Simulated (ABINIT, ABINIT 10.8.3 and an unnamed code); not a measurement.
## CdTe (F-43m): Bethe-Salpeter spectra with ABINIT

Wanted: excitons and ε₂ of CdTe (F-43m), with cost.

Main program and level: ABINIT 10.8.3 and the unnamed code; PBE and many-body steps on it, plane waves.

## Step 1: Set-up

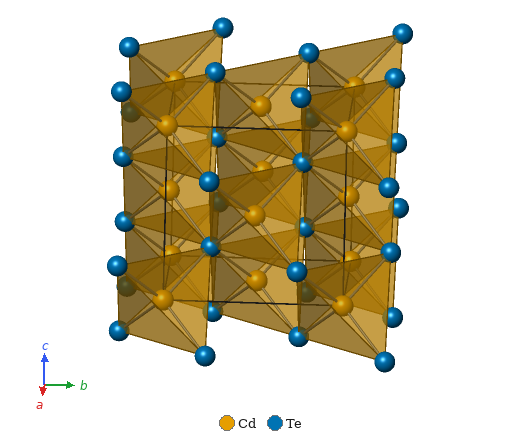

The cell as given, slightly off an axis (cadmium orange, tellurium blue). This picture shows the conventional cell, with its axes. Some periodic images of atoms are drawn too.

Structure file:

```cif
data_structure
_symmetry_space_group_name_H-M 'P 1'
_symmetry_Int_Tables_number 1
_cell_length_a 4.5821
_cell_length_b 4.5821
_cell_length_c 4.5821
_cell_angle_alpha 60.000
_cell_angle_beta 60.000
_cell_angle_gamma 60.000
_cell_volume 68.02
loop_
_atom_site_label
_atom_site_type_symbol
_atom_site_fract_x
_atom_site_fract_y
_atom_site_fract_z
_atom_site_occupancy
Cd1 Cd 0.00000 0.00000 0.00000 1
Te2 Te 0.25000 0.25000 0.25000 1
```

The cell and positions come from the Crystallography Open Database and are kept as given unless a step says otherwise. Spin-orbit coupling is left out unless a step names it.

## Step 2: Empty states on the mesh, 4×4×4 mesh, 167 bands

This step: ABINIT 10.8.3; DFT, PBE, plane waves, norm-conserving pseudopotentials.

The sums over transitions need many empty states on a uniform mesh; this step solves for them.

run.abi reads:

```
acell 3*1.0 Angstrom
rprim 
  0.000000000000 3.240000000000 3.240000000000
  3.240000000000 0.000000000000 3.240000000000
  3.240000000000 3.240000000000 0.000000000000
ntypat 2
znucl 48 52
natom 2
typat 1 2
xred 
  0.000000000000 0.000000000000 0.000000000000
  0.250000000000 0.250000000000 0.250000000000
pp_dirpath "pseudos"
pseudos "Cd.upf, Te.upf"
ecut 47
ngkpt 4 4 4
nshiftk 1
shiftk 0 0 0
kptopt 1
chksymbreak 0
iscf -2
irdden 1
istwfk *1
nband 167
nbdbuf 14
tolwfr 1e-09
nstep 60
prtvol 0
indata_prefix "in"
outdata_prefix "out"
tmpdata_prefix "tmp"
```

Started as:

```console
> OMP_NUM_THREADS=1 mpirun -n 8 abinit run.abi > log
```

Numbers of over 12 decimals in the logs are rounded to 6 here.

Log:

```text
.Version 10.8.3 of ABINIT. v10.8.2 released Aug 2026.

 Symmetries : space group F-4 3 m (#216); Bravais cF (face-center cubic)
[... echo of the input left out ...]
== DATASET  1 ==================================================================
-   mpi_nproc: 8, omp_nthreads: 1 (-1 if OMP is not activated)

--- !DatasetInfo
iteration_state: {dtset: 1, }
dimensions: {natom: 2, nkpt: 8, mband: 167, nsppol: 1, nspinor: 1, nspden: 1, mpw: 7120, }
cutoff_energies: {ecut:  47.0, pawecutdg:  -1.0, }
[...]
3.05118    3.05118    3.05118    3.07157    3.07157    3.10437    3.10437    3.10437
   3.19280    3.22245    3.22245    3.23666    3.23666    3.23666    3.27229    3.27229
   3.27229    3.31980    3.40087    3.40124    3.40221    3.41764    3.42728
 prteigrs : prtvol=0 or 1, do not print more k-points.

== END DATASET(S) ==============================================================
================================================================================

 -outvars: echo values of variables after computation  --------
            nband         167
             nkpt           8
          spgroup         216
 [... the other variables as echoed above ...]

 Calculation completed.
```

It took 1.8 min on 8 MPI ranks of Arm Neoverse N1, shared host; peak memory 0.83 GiB.

This step gave:

```yaml
gap: 0.7704 eV
k_of_the_valence_top: 0, 0, 0
k_of_the_conduction_bottom: 0, 0, 0
least_direct_gap: 0.7704 eV
k_points_computed: 8
lowest_point_of_the_top_converged_band_above_the_valence_top: 79.6662 eV
```

On this mesh the gap is 0.770 eV.

The density comes from a self-consistent run that is not shown.

## Step 3: Screening, 4×4×4 mesh, 153 bands, screening to 149.7 eV

The RPA dielectric matrix is built and inverted for each q.

This step: RPA screening on PBE, plane waves, norm-conserving pseudopotentials.

run.abi, as its differences from that of step 2:

```diff
@@ -20,10 +20,11 @@
 chksymbreak 0
-iscf -2
-irdden 1
 istwfk *1
-nband 167
-nbdbuf 14
-tolwfr 1e-09
-nstep 60
-prtvol 0
+occopt 1
+irdwfk 1
+optdriver 3
+nband 153
+ecuteps 5.5
+inclvkb 2
+awtr 1
+symchi 1
 indata_prefix "in"
```

Log:

```text
.Version 10.8.3 of ABINIT. v10.8.2 released Aug 2026.

 Symmetries : space group F-4 3 m (#216); Bravais cF (face-center cubic)
[... echo of the input left out ...]
== DATASET  1 ==================================================================
-   mpi_nproc: 8, omp_nthreads: 1 (-1 if OMP is not activated)

--- !DatasetInfo
iteration_state: {dtset: 1, }
dimensions: {natom: 2, nkpt: 8, mband: 153, nsppol: 1, nspinor: 1, nspden: 1, mpw: 7120, }
cutoff_energies: {ecut:  47.0, pawecutdg:  -1.0, }
[...]
--------------------------------------------------------------------------------
[... chi0 elements left out ...]
 For q-point:  0.000010 0.000020 0.000030
  dielectric constant =  25.8255
  dielectric constant without local fields =  27.0537

  Average fulfillment of the sum rule on Im[epsilon] for q-point    1 :     64.53  [%]
[... wings left out ...]
  q-point number  2        q = ( 0.250000, 0.000000, 0.000000) [r.l.u.]
--------------------------------------------------------------------------------
[... chi0 elements left out ...]
  Average fulfillment of the sum rule on Im[epsilon] for q-point    2 :     75.06  [%]

 [... 6 further q-points ...]
```

The job ended after 3 min (8 MPI ranks; peak memory 3 GiB; 24 min of CPU time).

Numbers from this step:

| Property | Result |
| --- | --- |
| ε∞ with local fields, on this mesh, along the program's q direction | 25.83 |
| the same without local fields | 27.05 |
| plasma frequency | 29.86 eV |
| plane waves in the screening matrix | 283 |

Local fields lower ε∞ by 5 %.

## Step 4: Self-energy, 4×4×4 mesh, 153 bands, screening to 149.7 eV

The self-energy is evaluated for the states that the input lists, and the levels follow from it, in one-shot runs by the linearised quasiparticle equation.

This step: G0W0 on PBE, plane waves, norm-conserving pseudopotentials.

run.abi, as its differences from that of step 3:

```diff
@@ -23,8 +23,15 @@
 irdwfk 1
-optdriver 3
+optdriver 4
 nband 153
+gwcalctyp 0
+ecutsigx 47
+symsigma 1
+nkptgw 1
+kptgw 
+  0.0000000000 0.0000000000 0.0000000000
+bdgw 
+  20 26
 ecuteps 5.5
-inclvkb 2
-awtr 1
-symchi 1
+irdscr 1
+ppmodel 1
 indata_prefix "in"
```

Log:

```text
.Version 10.8.3 of ABINIT. v10.8.2 released Aug 2026.

 Symmetries : space group F-4 3 m (#216); Bravais cF (face-center cubic)
[... echo of the input left out ...]
== DATASET  1 ==================================================================
-   mpi_nproc: 8, omp_nthreads: 1 (-1 if OMP is not activated)

--- !DatasetInfo
iteration_state: {dtset: 1, }
dimensions: {natom: 2, nkpt: 8, mband: 153, nsppol: 1, nspinor: 1, nspden: 1, mpw: 7120, }
cutoff_energies: {ecut:  47.0, pawecutdg:  -1.0, }
[...]
24  10.016 -10.133  -5.910  -4.073   0.817  -0.224 -10.011   0.122  10.138
       25  10.016 -10.133  -5.910  -4.073   0.817  -0.224 -10.011   0.122  10.138
       26  10.016 -10.133  -5.910  -4.073   0.817  -0.224 -10.011   0.122  10.138

== END DATASET(S) ==============================================================
================================================================================

 -outvars: echo values of variables after computation  --------
           etotal      0.0000000000E+00
            nband         153
             nkpt           8
          spgroup         216
 [... the other variables as echoed above ...]

 Calculation completed.
```

Elapsed: 15 s, on 8 MPI ranks; peak memory 2 GiB.

Numbers from this step:

- G0W0 gap on the points computed: 1.534 eV
- starting gap on the mesh: 0.7704 eV
- k of the valence top: 0, 0, 0
- k of the conduction bottom: 0, 0, 0
- least direct G0W0 gap on the computed points: 1.534 eV

The gap on the mesh goes from 0.77 eV to 1.53 eV, a correction of +0.76 eV.

The gap opens by 0.764 eV; the next steps shift the empty bands rigidly by 0.764 eV.

## Step 5: Excitons

Optical absorption needs the electron-hole interaction, solved here in a basis of vertical transitions on the mesh.

This step: Bethe-Salpeter equation on PBE with a scissors shift, plane waves, norm-conserving pseudopotentials.

run.abi, as its differences from that of step 4:

```diff
@@ -23,15 +23,17 @@
 irdwfk 1
-optdriver 4
-nband 153
-gwcalctyp 0
-ecutsigx 47
-symsigma 1
-nkptgw 1
-kptgw 
-  0.0000000000 0.0000000000 0.0000000000
-bdgw 
-  20 26
-ecuteps 5.5
+optdriver 99
+bs_calctype 1
+mbpt_sciss 0.764 eV
+bs_loband 20
+nband 26
+bs_exchange_term 1
+bs_coulomb_term 11
+bs_coupling 0
+bs_algorithm 1
+bs_freq_mesh 0 8 0.05 eV
+zcut 0.15 eV
+ecuteps 4
+ecutwfn 23.5
+inclvkb 2
 irdscr 1
-ppmodel 1
 indata_prefix "in"
```

Log:

```text
.Version 10.8.3 of ABINIT. v10.8.2 released Aug 2026.

 Symmetries : space group F-4 3 m (#216); Bravais cF (face-center cubic)
[... echo of the input left out ...]
== DATASET  1 ==================================================================
-   mpi_nproc: 8, omp_nthreads: 1 (-1 if OMP is not activated)

--- !DatasetInfo
iteration_state: {dtset: 1, }
dimensions: {natom: 2, nkpt: 8, mband: 26, nsppol: 1, nspinor: 1, nspden: 1, mpw: 2525, }
cutoff_energies: {ecut:  23.5, pawecutdg:  -1.0, }
electrons: {nelect:   4.40000000E+01, charge:   0.00000000E+00, occopt:   1.00000000E+00, tsmear:   1.00000000E-02, }

 Exciton: Calculation of dielectric properties by solving the Bethe-Salpeter equation
 in frequency domain and reciprocal space on a transitions basis set.
 Based on a program developed by L. Reining, V. Olevano, F. Sottile,
 S. Albrecht, and G. Onida. Incorporated in ABINIT by M. Giantomassi.

.Using double precision arithmetic ; gwpc =  8

[... cell and pseudopotentials left out ...]
--------------------------------------------------------------------------------

 ==== K-mesh for the wavefunctions ====
 Number of points in the irreducible wedge :     8
[... list of points left out ...]
 Together with 24 symmetry operations and time-reversal symmetry
 yields    64 points in the full Brillouin Zone.

 ==== Q-mesh for the screening function ====
 Number of points in the irreducible wedge :     8
[... list of points left out ...]
 Together with 24 symmetry operations and time-reversal symmetry
 yields    64 points in the full Brillouin Zone.

 vcoul_init : cutoff-mode = AUXILIARY_FUNCTION
 q-points for optical limit:   1
     1)      0.000010    0.000020    0.000030
 setmesh: FFT mesh size selected  =    27x   27x   27
          total number of points  =        19683

 ==== Fundamental parameters for the solution of the Bethe-Salpeter equation: ====
 Algorithm: Direct diagonalization.
 Dimension of the v, W matrices,  npweps  = 169
 Cutoff for the wavefunctions,    npwwfn  = 2445
 Number of k-points in the IBZ,   nkibz   = 8
 Highest empty band included,     nband   = 26
 === Spin UP ===
 Number of resonant transitions          768
 Lowest occupied state                   20
 Highest occupied state                  22
 Lowest unoccupied state                 23
 Highest unoccupied state                26
 Minimum frequency [eV]           Emin    =   0.00
 Maximum frequency [eV]           Emax    =   8.00
 Frequency step [eV]              dE      =   0.05
 Lorentzian broadening [eV]       eta     =   0.15
 RPA L0 with KS energies and KS wavefunctions
 Scissors operator energy [eV] =          0.76
 Local fields effects (v term) included
 Excitonic effects (W term) included
 Full W_GG' included
 W is read from an external SCR file
 Resonant-only calculation (Hermitian case)

 Calculating epsilon_Macro(q-->0,w), along the following directions:
 q = (  1.125209  0.000000  0.000000) [r.l.u.]
 q = (  0.000000  1.125209  0.000000) [r.l.u.]
 q = (  0.000000  0.000000  1.125209) [r.l.u.]
 q = (  0.000000  0.974460  0.974460) [r.l.u.]
 q = (  0.974460  0.000000  0.974460) [r.l.u.]
 q = (  0.974460  0.974460  0.000000) [r.l.u.]
 Number of electrons calculated from density =   43.9149; Expected =   44.0000
 average of density, n =  0.095664
 r_s =    1.3564
 omega_plasma =   29.8353 [eV]

. Writing resonant excitonic Hamiltonian on file out_BSR; file size=   0.00 [Gb].
 Direct diagonalization of the resonant excitonic Hamiltonian, Matrix size= 768
. Using LAPACK sequential version.
 Excitonic eigenvalues in eV up to n=   32
   1.44067   1.44118   1.44202   3.00551   3.01481   3.01496   3.07048   3.07573
   3.07587   3.09596   3.09598   3.11196   3.11225   3.11233   3.11430   3.11431
   3.11590   3.11611   3.11622   3.27312   3.27330   3.28532   3.28637   3.28651
   3.28758   3.28911   3.28923   4.58142   4.58695   4.58921   4.60350   4.60621

 First excitonic eigenvalue=    1.44 [eV]
 Last  excitonic eigenvalue=   14.14 [eV]

 GW  direct gap       1.53  0.00 [eV]
 EXC direct gap       1.44  0.00 [eV]
 EXC binding energy   0.09  0.00 [eV]

 Excitonic eigenvalues up to the GW energy gap [eV]
  1 (  1.44  0.00)
  2 (  1.44  0.00)
  3 (  1.44  0.00)

 Macroscopic dielectric function:
 omega [eV] <KS_RPA_nlf>  <GW_RPA_nlf>  <BSE>
   0.0000  25.8410   0.0000  16.6181   0.0000  18.3861   0.0000
   0.0500  25.8973   0.3953  16.6274   0.0576  18.3986   0.0781
   0.1000  26.0681   0.8081  16.6553   0.1159  18.4362   0.1572
   0.1500  26.3587   1.2581  16.7021   0.1755  18.4994   0.2383
   0.2000  26.7788   1.7690  16.7683   0.2371  18.5890   0.3226
   0.2500  27.3420   2.3722  16.8547   0.3014  18.7060   0.4112
   0.3000  28.0661   3.1111  16.9622   0.3695  18.8519   0.5057
   0.3500  28.9729   4.0493  17.0920   0.4422  19.0287   0.6075
   0.4000  30.0843   5.2831  17.2457   0.5206  19.2388   0.7186
   0.4500  31.4126   6.9626  17.4252   0.6062  19.4851   0.8413

 Writing KS-RPA macroscopic dielectric function without local fields to file: out_RPA_NLF_MDF
 Writing GW-RPA macroscopic dielectric function without local fields to file: out_GW_NLF_MDF
 Writing EXC Macroscopic dielectric function to file: out_EXC_MDF

== END DATASET(S) ==============================================================
================================================================================

 -outvars: echo values of variables after computation  --------
           etotal      0.0000000000E+00
            nband          26
             nkpt           8
          spgroup         216
 [... the other variables as echoed above ...]

 Calculation completed.
```

It took 51 s on 8 MPI ranks; peak memory 0.78 GiB.

This step gave:

| Quantity | Value |
| --- | --- |
| direct gap of the transition levels | 1.534 eV |
| transitions in the window | 768 |
| first strong exciton (over a fiftieth of the strongest listed) | 1.441 eV |
| lowest state | 1.441 eV |
| binding of the lowest state below the direct gap | 0.09333 eV |
| Coulomb term of one mesh cell | 0.09698 eV |

The binding is 0.96 times the screened Coulomb term of one mesh cell (0.10 eV), so it is not shown settled.

The lowest state lies at 1.441 eV, 0.093 eV under the direct gap.

Lines within 3 meV are set at the lowest of them, and the highest group, which the list may cut short, is left out; lines within 3 meV are set at the lowest of them, and the highest group, which the list may cut short, is left out. Exciton lines, with heights relative to the strongest:

| position (eV) | lines merged | oscillator strength, relative |
| --- | --- | --- |
| 1.441 | 3 | 100 |
| 3.006 | 1 | 25 |
| 3.015 | 2 | 46 |
| 3.071 | 1 | 0.0 |
| 3.076 | 2 | 0.2 |

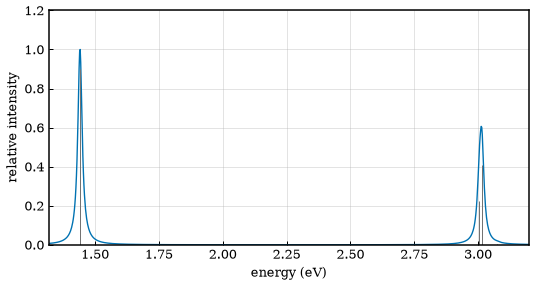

The exciton spectrum, broadened with Lorentzians of width 0.020 eV; bars mark the lines.

The ε₂ has structure finer than the step of the table below, so its rows give means over 0.5 eV, whole bins alone (the curve runs from 0 to 7.95 eV). Peaks (eV: height): BSE 1.45: 47.5, 3.00: 35.3, 5.00: 20.6; no electron-hole interaction 1.55: 41.2, 3.20: 30.2, 5.15: 29.5, 6.35: 9.74; Kohn-Sham, no shift 0.75: 40.5, 2.45: 30.0, 4.35: 29.5, 5.60: 9.83.

Mean over the three Cartesian directions of q; broadening 0.15 eV; transition window only. Limits: finite bands, cutoff and mesh; no spin-orbit coupling; exciton not shown settled in the k mesh. The ε₂ by photon energy; means over each step:

| photon energy (eV) | BSE | no electron-hole interaction | Kohn-Sham, no shift |
| --- | --- | --- | --- |
| 0.5 | 1.06 | 0.749 | 13.9 |
| 1.0 | 6.49 | 3.72 | 17.5 |
| 1.5 | 29.0 | 25.6 | 2.69 |
| 2.0 | 4.68 | 5.58 | 5.20 |
| 2.5 | 4.60 | 2.79 | 22.0 |
| 3.0 | 23.2 | 15.1 | 4.69 |
| 3.5 | 6.74 | 13.8 | 3.81 |
| 4.0 | 2.93 | 3.03 | 16.3 |
| 4.5 | 13.0 | 9.04 | 20.3 |
| 5.0 | 16.3 | 22.4 | 4.27 |
| 5.5 | 5.39 | 10.2 | 6.61 |
| 6.0 | 3.51 | 3.91 | 6.28 |
| 6.5 | 5.54 | 7.86 | 4.92 |
| 7.0 | 3.70 | 4.77 | 2.93 |
| 7.5 | 4.12 | 4.70 | 2.43 |

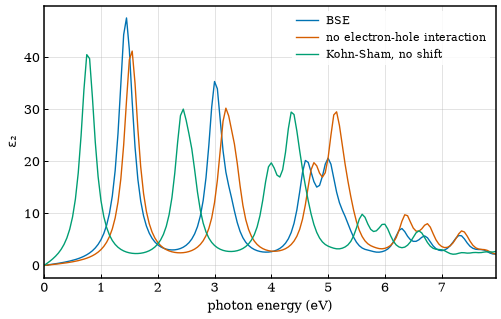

ε₂, plotted against photon energy.

## Step 6: Triplet (no exchange term)

run.abi, as its differences from that of step 5:

```diff
@@ -27,4 +27,4 @@
 bs_loband 20
-nband 26
-bs_exchange_term 1
+nband 24
+bs_exchange_term 0
 bs_coulomb_term 11
@@ -32,3 +32,3 @@
 bs_algorithm 1
-bs_freq_mesh 0 8 0.05 eV
+bs_freq_mesh 0 6 0.05 eV
 zcut 0.15 eV
```

Log:

```text
.Version 10.8.3 of ABINIT. v10.8.2 released Aug 2026.

 Symmetries : space group F-4 3 m (#216); Bravais cF (face-center cubic)
[... echo of the input left out ...]
== DATASET  1 ==================================================================
-   mpi_nproc: 8, omp_nthreads: 1 (-1 if OMP is not activated)

--- !DatasetInfo
iteration_state: {dtset: 1, }
dimensions: {natom: 2, nkpt: 8, mband: 24, nsppol: 1, nspinor: 1, nspden: 1, mpw: 2525, }
cutoff_energies: {ecut:  23.5, pawecutdg:  -1.0, }
electrons: {nelect:   4.40000000E+01, charge:   0.00000000E+00, occopt:   1.00000000E+00, tsmear:   1.00000000E-02, }

 Exciton: Calculation of dielectric properties by solving the Bethe-Salpeter equation
 in frequency domain and reciprocal space on a transitions basis set.
 Based on a program developed by L. Reining, V. Olevano, F. Sottile,
 S. Albrecht, and G. Onida. Incorporated in ABINIT by M. Giantomassi.

.Using double precision arithmetic ; gwpc =  8

[... cell and pseudopotentials left out ...]
--------------------------------------------------------------------------------

 ==== K-mesh for the wavefunctions ====
 Number of points in the irreducible wedge :     8
[... list of points left out ...]
 Together with 24 symmetry operations and time-reversal symmetry
 yields    64 points in the full Brillouin Zone.

 ==== Q-mesh for the screening function ====
 Number of points in the irreducible wedge :     8
[... list of points left out ...]
 Together with 24 symmetry operations and time-reversal symmetry
 yields    64 points in the full Brillouin Zone.

 vcoul_init : cutoff-mode = AUXILIARY_FUNCTION
 q-points for optical limit:   1
     1)      0.000010    0.000020    0.000030
 setmesh: FFT mesh size selected  =    27x   27x   27
[...]
q = (  0.974460  0.974460  0.000000) [r.l.u.]
 Number of electrons calculated from density =   43.9149; Expected =   44.0000
 average of density, n =  0.095664
 r_s =    1.3564
 omega_plasma =   29.8353 [eV]

. Writing resonant excitonic Hamiltonian on file out_BSR; file size=   0.00 [Gb].
 Direct diagonalization of the resonant excitonic Hamiltonian, Matrix size= 384
. Using LAPACK sequential version.
 Excitonic eigenvalues in eV up to n=   32
   1.42741   1.42794   1.42876   2.96254   2.97512   2.97541   3.06368   3.06451
   3.06467   3.07613   3.07622   3.11107   3.11111   3.11196   3.11211   3.11223
   3.11225   3.11257   3.11260   3.26654   3.26672   3.28101   3.28327   3.28349
   3.28614   3.28624   3.28638   4.50678   4.52678   4.52785   4.58058   4.58426

 First excitonic eigenvalue=    1.43 [eV]
 Last  excitonic eigenvalue=   10.31 [eV]

 GW  direct gap       1.53  0.00 [eV]
 EXC direct gap       1.43  0.00 [eV]
 EXC binding energy   0.11  0.00 [eV]

 Excitonic eigenvalues up to the GW energy gap [eV]
  1 (  1.43  0.00)
  2 (  1.43  0.00)
  3 (  1.43  0.00)

 Macroscopic dielectric function:
 omega [eV] <KS_RPA_nlf>  <GW_RPA_nlf>  <BSE>
   0.0000  25.0203   0.0000  15.8855   0.0000  18.0496   0.0000
   0.0500  25.0765   0.3949  15.8948   0.0574  18.0625   0.0808
   0.1000  25.2471   0.8075  15.9225   0.1154  18.1014   0.1626
[...]
0.4000  29.2601   5.2805  16.5108   0.5188  18.9320   0.7453
   0.4500  30.5875   6.9597  16.6896   0.6042  19.1872   0.8732

 Writing KS-RPA macroscopic dielectric function without local fields to file: out_RPA_NLF_MDF
 Writing GW-RPA macroscopic dielectric function without local fields to file: out_GW_NLF_MDF
 Writing EXC Macroscopic dielectric function to file: out_EXC_MDF

== END DATASET(S) ==============================================================
================================================================================

 -outvars: echo values of variables after computation  --------
           etotal      0.0000000000E+00
            nband          24
             nkpt           8
          spgroup         216
 [... the other variables as echoed above ...]

 Calculation completed.
```

The job ended after 16 s (8 MPI ranks; peak memory 0.75 GiB).

The lowest triplet lies at 1.427 eV; without spin-orbit coupling triplets are dark, so no spectrum is read.

(Continued in part 2 of 3.)

[Paths, hosts, dates, memory and timing lines, banners, echoed tables and standing remarks are left out of the program output.]

[Logs are printed without paths, hosts, clocks, repeated set-up lines and the standing remarks that a program may print on its own settings, such as how far it seeks lower states.]

[Runs of the session that timed out or met a known fault of the program may be left out.]

[Hosts, paths, dates, database ids (printed as entryN), source tags and the programs' standing remarks are cut or masked in the printed files.]

[G0W0 gaps are taken among the corrected bands and points alone; a level outside them can change the order at an edge.]

[Where the unnamed code stands beside ABINIT at settings called matched, ABINIT's density can come from a denser mesh and the files from another edition; pairs whose starting gaps differed by over 0.03 eV were left out, so agreement reads better than it is.]
